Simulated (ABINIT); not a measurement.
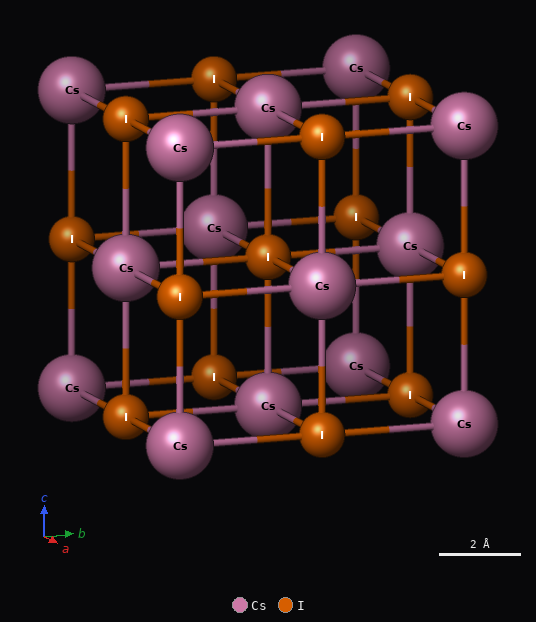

*The input geometry (ball-and-stick view of the cell 4 times as large as that of the calculation, set on its symmetry axes, seen slightly off an axis).*

Run report: CsI, effective mass calculation (part 1 of 2)

CsI (Fm-3m, 2 atoms in the cell), computed with Kohn-Sham DFT of a periodic cell, revPBE, SG15 NC PBE v1.2, no spin polarisation (ABINIT 10.8.3).

The structure derives from a Materials Project entry. The geometry was changed: volume scaled by 0.92.

### Input
```
# Datasets
ndtset 3

# Pseudopotentials
pp_dirpath "./"
pseudos "Cs_ONCV_PBE-1.2.upf, I_ONCV_PBE-1.2.upf"

# Structure
acell 5.3712374032 5.3712374032 5.3712374032 Angstrom
rprim
     0.0000000000     0.7071067812     0.7071067812
     0.7071067812     0.0000000000     0.7071067812
     0.7071067812     0.7071067812     0.0000000000
ntypat 2
znucl 55 53
natom 2
typat 1 2
chkprim 0
chksymtnons 0
tolsym 1.0e-6
xred
            0.0            0.0            0.0
            1/2            1/2            1/2

# Plane-wave basis
ecut 26.0

# Exchange and correlation
ixc 14

# Bands and occupations
occopt 1

# SCF cycle
nstep 80
diemac 6.0

# Output
iomode 3
prteig 0
prtebands 0

# Dataset 1: ground state
kptopt1 1
ngkpt1 4 4 4
nshiftk1 1
shiftk1 0.0 0.0 0.0
nband1 13
tolvrs1 1.0e-14
prtden1 1
prtwf1 0

# Datasets 2 and 3: the band edges
kptopt2 0
nkpt2 1
kpt2
  0.0 0.0 0.0
istwfk2 1*1
nband2 18
getden2 1
kptopt3 0
nkpt3 1
kpt3
  0.0 0.0 0.0
istwfk3 1*1
nband3 18
getden3 1

# Dataset 2: bands at fixed density
iscf2 -2
nbdbuf2 2
tolwfr2 1.0e-20
nstep2 200

# Dataset 3: effective masses
iscf3 -3
getwfk3 2
rfelfd3 2
rfdir3 1 1 1
nqpt3 1
qpt3 0.0 0.0 0.0
tolwfr3 1.0e-20
nbdbuf3 2
nstep3 200
efmas3 1
efmas_bands3 11 14
efmas_calc_dirs3 1
efmas_n_dirs3 5
efmas_dirs3
  1 0 0
  0 1 0
  0 0 1
  1 1 0
  1 1 1
efmas_ntheta3 40
prtwf3 0
prtden3 0
prtpot3 0
```

Machine: 1 thread of Arm Neoverse V1, 24 GiB of memory available, shared host.

Launched with:
```bash
abinit run.abi > log 2>&1
```

### What the program printed
```
.Version 10.8.3 of ABINIT
 DATASET    1 : space group Fm -3 m (#225); Bravais cF (face-center cubic)
================================================================================
 Values of the parameters that define the memory need for DATASET  1.
     intxc =       0    ionmov =       0      iscf =       7    lmnmax =       6
     lnmax =       6     mgfft =      48  mpssoang =       3    mqgrid =    3001
     natom =       2  nloc_mem =       1    nspden =       1   nspinor =       1
    nsppol =       1      nsym =      48    n1xccc =       0    ntypat =       2
    occopt =       1   xclevel =       2
       mpw =        4712          nfft =      110592          nkpt =           8
================================================================================
================================================================================

 DATASET    2 : space group Fm -3 m (#225); Bravais cF (face-center cubic)
================================================================================
 Values of the parameters that define the memory need for DATASET  2.
     intxc =       0    ionmov =       0      iscf =      -2    lmnmax =       6
     lnmax =       6     mgfft =      48  mpssoang =       3    mqgrid =    3001
     natom =       2  nloc_mem =       1    nspden =       1   nspinor =       1
    nsppol =       1      nsym =      48    n1xccc =       0    ntypat =       2
    occopt =       1   xclevel =       2
       mpw =        4645          nfft =      110592          nkpt =           1
================================================================================
================================================================================

 DATASET    3 : space group Fm -3 m (#225); Bravais cF (face-center cubic)
================================================================================
 Values of the parameters that define the memory need for DATASET  3 (RF).
     intxc =       0      iscf =      -3    lmnmax =      18     lnmax =       6
     mgfft =      48  mpssoang =       3    mqgrid =    3001     natom =       2
  nloc_mem =       1    nspden =       1   nspinor =       1    nsppol =       1
      nsym =      48    n1xccc =       0    ntypat =       2    occopt =       1
   xclevel =       2
      nfft =      110592          nkpt =           1
================================================================================
================================================================================

--------------------------------------------------------------------------------
------------- Echo of variables that govern the present computation ------------
--------------------------------------------------------------------------------
 -outvars: echo values of preprocessed input variables --------
            acell      1.0150167649E+01  1.0150167649E+01  1.0150167649E+01 Bohr
              amu      1.32905430E+02  1.26904470E+02
          chkprim           0
      chksymtnons           0
           diemac      6.00000000E+00
             ecut      2.60000000E+01 Hartree
           getden1          0
           getden2          1
           getden3          1
           getwfk1          0
           getwfk2          0
           getwfk3          2
             iscf1          7
             iscf2         -2
             iscf3         -3
              ixc          14
           jdtset        1    2    3
           kptopt1          1
           kptopt2          0
           kptopt3          0
         kptrlatt        4    0    0      0    4    0      0    0    4
          kptrlen1     4.06006706E+01
          kptrlen2     3.00000000E+01
          kptrlen3     3.00000000E+01
            natom           2
            nband1         13
            nband2         18
            nband3         18
           nbdbuf1          0
           nbdbuf2          2
           nbdbuf3          2
           ndtset           3
            ngfft          48      48      48
             nkpt1          8
             nkpt2          1
             nkpt3          1
             nqpt1          0
             nqpt2          0
             nqpt3          1
            nstep1         80
            nstep2        200
            nstep3        200
             nsym          48
           ntypat           2
        optdriver1          0
        optdriver2          0
        optdriver3          1
           prtden1          1
           prtden2          1
           prtden3          0
        prtebands           0
           prteig           0
            prtwf1          0
            prtwf2          1
            prtwf3          0
           rfelfd1          0
           rfelfd2          0
           rfelfd3          2
            rprim      0.0000000000E+00  7.0710678120E-01  7.0710678120E-01
                       7.0710678120E-01  0.0000000000E+00  7.0710678120E-01
                       7.0710678120E-01  7.0710678120E-01  0.0000000000E+00
           shiftk1     0.00000000E+00  0.00000000E+00  0.00000000E+00
           shiftk2     5.00000000E-01  5.00000000E-01  5.00000000E-01
           shiftk3     5.00000000E-01  5.00000000E-01  5.00000000E-01
          spgroup         225
           tolsym      1.00000000E-06
           tolvrs1     1.00000000E-14
           tolvrs2     0.00000000E+00
           tolvrs3     0.00000000E+00
           tolwfr1     0.00000000E+00
           tolwfr2     1.00000000E-20
           tolwfr3     1.00000000E-20
            typat      1  2
           useylm1          0
           useylm2          0
           useylm3          1
           xangst      0.0000000000E+00  0.0000000000E+00  0.0000000000E+00
                       3.7980383912E+00  3.7980383912E+00  3.7980383912E+00
            xcart      0.0000000000E+00  0.0000000000E+00  0.0000000000E+00
                       7.1772523751E+00  7.1772523751E+00  7.1772523751E+00
             xred      0.0000000000E+00  0.0000000000E+00  0.0000000000E+00
                       5.0000000000E-01  5.0000000000E-01  5.0000000000E-01
            znucl       55.00000   53.00000

================================================================================

 chkinp: Checking input parameters for consistency, jdtset=   1.

 chkinp: Checking input parameters for consistency, jdtset=   2.

 chkinp: Checking input parameters for consistency, jdtset=   3.

================================================================================
== DATASET  1 ==================================================================

--- !DatasetInfo
iteration_state: {dtset: 1, }
dimensions: {natom: 2, nkpt: 8, mband: 13, nsppol: 1, nspinor: 1, nspden: 1, mpw: 4712, }
cutoff_energies: {ecut:  26.0, pawecutdg:  -1.0, }
electrons: {nelect:   2.60000000E+01, charge:   0.00000000E+00, occopt:   1.00000000E+00, tsmear:   1.00000000E-02, }
meta: {optdriver: 0, ionmov: 0, optcell: 0, iscf: 7, paral_kgb: 0, }
...

 Exchange-correlation functional for the present dataset will be:
  GGA: revPBE functional - ixc=14
  Zhang and Yang, PRL 80, 890 (1998)

 Real(R)+Recip(G) space primitive vectors, cartesian coordinates (Bohr,Bohr^-1):
 R(1)=  0.0000000  7.1772524  7.1772524  G(1)= -0.0696645  0.0696645  0.0696645
 R(2)=  7.1772524  0.0000000  7.1772524  G(2)=  0.0696645 -0.0696645  0.0696645
 R(3)=  7.1772524  7.1772524  0.0000000  G(3)=  0.0696645  0.0696645 -0.0696645
 Unit cell volume ucvol=  7.3944291E+02 bohr^3
 Angles (23,13,12)=  6.00000000E+01  6.00000000E+01  6.00000000E+01 degrees

 getcut: wavevector=  0.0000  0.0000  0.0000  ngfft=  48  48  48
         ecut(hartree)=     26.000   => boxcut(ratio)=   2.06023

--- Pseudopotential description ------------------------------------------------
- pspini: atom type   1  psp file is ./Cs_ONCV_PBE-1.2.upf
  55.00000   9.00000  150415                  znucl, zion, pspdat
12 -101130 2 -1 602                           pspcod,pspxc,lmax,lloc,mmax
     nproj     2     2     2

- pspini: atom type   2  psp file is ./I_ONCV_PBE-1.2.upf
  53.00000  17.00000  150415                  znucl, zion, pspdat
12 -101130 2 -1 602                           pspcod,pspxc,lmax,lloc,mmax
     nproj     2     2     2

   1.50431411E+03                                ecore*ucvol(ha*bohr**3)
--------------------------------------------------------------------------------

================================================================================

--- !BeginCycle
iteration_state: {dtset: 1, }
solver: {iscf: 7, nstep: 80, nline: 4, wfoptalg: 0, }
tolerances: {tolvrs: 1.00E-14, }
...

     iter   Etot(hartree)      deltaE(h)  residm     vres2
 ETOT  1  -119.46126360123    -1.195E+02 6.107E-01 1.261E+01
 ETOT  2  -119.69249964469    -2.312E-01 1.642E-03 4.592E+01
 ETOT  3  -119.69277307505    -2.734E-04 2.861E-06 3.973E+01
 ETOT  4  -119.69352285095    -7.498E-04 2.981E-06 7.914E+00
 ETOT  5  -119.69373835694    -2.155E-04 1.217E-06 8.371E-01
 ETOT  6  -119.69375229817    -1.394E-05 1.310E-07 1.423E-02
 ETOT  7  -119.69375283732    -5.392E-07 7.733E-09 1.450E-04
 ETOT  8  -119.69375284502    -7.699E-09 2.119E-11 9.036E-06
 ETOT  9  -119.69375284526    -2.406E-10 8.670E-13 3.525E-07
 ETOT 10  -119.69375284527    -1.147E-11 2.851E-13 2.172E-09
 ETOT 11  -119.69375284527     2.416E-13 4.230E-16 1.747E-10
 ETOT 12  -119.69375284527     2.700E-13 6.111E-18 4.378E-12
 ETOT 13  -119.69375284527     6.253E-13 8.478E-19 1.366E-13
 ETOT 14  -119.69375284527    -4.206E-12 1.116E-19 4.763E-15

 At SCF step   14       vres2   =  4.76E-15 < tolvrs=  1.00E-14 =>converged.

 Cartesian components of stress tensor (hartree/bohr^3)
  sigma(1 1)= -5.92494171E-05  sigma(3 2)=  0.00000000E+00
  sigma(2 2)= -5.92494171E-05  sigma(3 1)=  0.00000000E+00
  sigma(3 3)= -5.92494171E-05  sigma(2 1)=  0.00000000E+00

--- !ResultsGS
iteration_state: {dtset: 1, }
comment   : Summary of ground state results
lattice_vectors:
- [  0.0000000,   7.1772524,   7.1772524, ]
- [  7.1772524,   0.0000000,   7.1772524, ]
- [  7.1772524,   7.1772524,   0.0000000, ]
lattice_lengths: [  10.15017,   10.15017,   10.15017, ]
lattice_angles: [ 60.000,  60.000,  60.000, ] # degrees, (23, 13, 12)
lattice_volume:   7.3944291E+02
convergence: {deltae: -4.206E-12, res2:  4.763E-15, residm:  1.116E-19, diffor: null, }
etotal    :  -1.19693753E+02
entropy   :   0.00000000E+00
fermie    :   2.96981541E-02
cartesian_stress_tensor: # hartree/bohr^3
- [ -5.92494171E-05,   0.00000000E+00,   0.00000000E+00, ]
- [  0.00000000E+00,  -5.92494171E-05,   0.00000000E+00, ]
- [  0.00000000E+00,   0.00000000E+00,  -5.92494171E-05, ]
pressure_GPa:   1.7432E+00
xred      :
- [  0.0000E+00,   0.0000E+00,   0.0000E+00, Cs]
- [  5.0000E-01,   5.0000E-01,   5.0000E-01,  I]
cartesian_forces: # hartree/bohr
- [ -0.00000000E+00,  -0.00000000E+00,  -0.00000000E+00, ]
- [ -0.00000000E+00,  -0.00000000E+00,  -0.00000000E+00, ]
force_length_stats: {min:   0.00000000E+00, max:   0.00000000E+00, mean:   0.00000000E+00, }
...

 Integrated electronic density in atomic spheres:
 ------------------------------------------------
 Atom  Sphere_radius  Integrated_density
    1        2.00000          4.49711205
    2        2.00000         12.76796415
================================================================================

 ----iterations are completed or convergence reached----

 Mean square residual over all n,k,spin=   25.756E-21; max=  11.160E-20
 reduced coordinates (array xred) for    2 atoms
       0.000000000000      0.000000000000      0.000000000000
       0.500000000000      0.500000000000      0.500000000000
 rms dE/dt=  0.0000E+00; max dE/dt=  0.0000E+00; dE/dt below (all hartree)
    1       0.000000000000      0.000000000000      0.000000000000
    2       0.000000000000      0.000000000000      0.000000000000

 cartesian coordinates (angstrom) at end:
    1      0.00000000000000     0.00000000000000     0.00000000000000
    2      3.79803839123780     3.79803839123780     3.79803839123780

 cartesian forces (hartree/bohr) at end:
    1     -0.00000000000000    -0.00000000000000    -0.00000000000000
    2     -0.00000000000000    -0.00000000000000    -0.00000000000000
 frms,max,avg= 0.0000000E+00 0.0000000E+00   0.000E+00  0.000E+00  0.000E+00 h/b

 cartesian forces (eV/Angstrom) at end:
    1     -0.00000000000000    -0.00000000000000    -0.00000000000000
    2     -0.00000000000000    -0.00000000000000    -0.00000000000000
 frms,max,avg= 0.0000000E+00 0.0000000E+00   0.000E+00  0.000E+00  0.000E+00 e/A
 length scales= 10.150167649280 10.150167649280 10.150167649280 bohr
              =  5.371237403200  5.371237403200  5.371237403200 angstroms
 Fermi (or HOMO) energy (hartree) =   0.02970   Average Vxc (hartree)=  -0.24948
 Eigenvalues (hartree) for nkpt=   8  k points:
 kpt#   1, nband= 13, wtk=  0.01563, kpt=  0.0000  0.0000  0.0000 (reduced coord)
  -1.53776   -1.53776   -1.53761   -1.53761   -1.53761   -0.70062   -0.34672   -0.21608
  -0.21608   -0.21608    0.02970    0.02970    0.02970
 prteigrs : prtvol=0 or 1, do not print more k-points.

--- !EnergyTerms
iteration_state     : {dtset: 1, }
comment             : Components of total free energy in Hartree
kinetic             :  4.81745850907692E+01
hartree             :  3.62381898116051E+01
xc                  : -1.31309574300563E+01
Ewald energy        : -7.07045371994002E+01
psp_core            :  2.03438843902617E+00
local_psp           : -1.06773746278617E+02
non_local_psp       : -1.55316752786004E+01
total_energy        : -1.19693752845273E+02
total_energy_eV     : -3.25703293990372E+03
band_energy         : -1.86725421873949E+01
...

 Cartesian components of stress tensor (hartree/bohr^3)
  sigma(1 1)= -5.92494171E-05  sigma(3 2)=  0.00000000E+00
  sigma(2 2)= -5.92494171E-05  sigma(3 1)=  0.00000000E+00
  sigma(3 3)= -5.92494171E-05  sigma(2 1)=  0.00000000E+00

-Cartesian components of stress tensor (GPa)         [Pressure=  1.7432E+00 GPa]
- sigma(1 1)= -1.74317803E+00  sigma(3 2)=  0.00000000E+00
- sigma(2 2)= -1.74317803E+00  sigma(3 1)=  0.00000000E+00
- sigma(3 3)= -1.74317803E+00  sigma(2 1)=  0.00000000E+00

================================================================================
== DATASET  2 ==================================================================

--- !DatasetInfo
iteration_state: {dtset: 2, }
dimensions: {natom: 2, nkpt: 1, mband: 18, nsppol: 1, nspinor: 1, nspden: 1, mpw: 4645, }
cutoff_energies: {ecut:  26.0, pawecutdg:  -1.0, }
electrons: {nelect:   2.60000000E+01, charge:   0.00000000E+00, occopt:   1.00000000E+00, tsmear:   1.00000000E-02, }
meta: {optdriver: 0, ionmov: 0, optcell: 0, iscf: -2, paral_kgb: 0, }
...

 mkfilename : getden/=0, take file _DEN from output of DATASET   1.

 Exchange-correlation functional for the present dataset will be:
  GGA: revPBE functional - ixc=14
  Zhang and Yang, PRL 80, 890 (1998)
```

Run time: the ABINIT run behind this (2 atoms in its input) took 31 s (wall time) on one thread of Arm Neoverse V1. The machine was shared, so the time is rough.
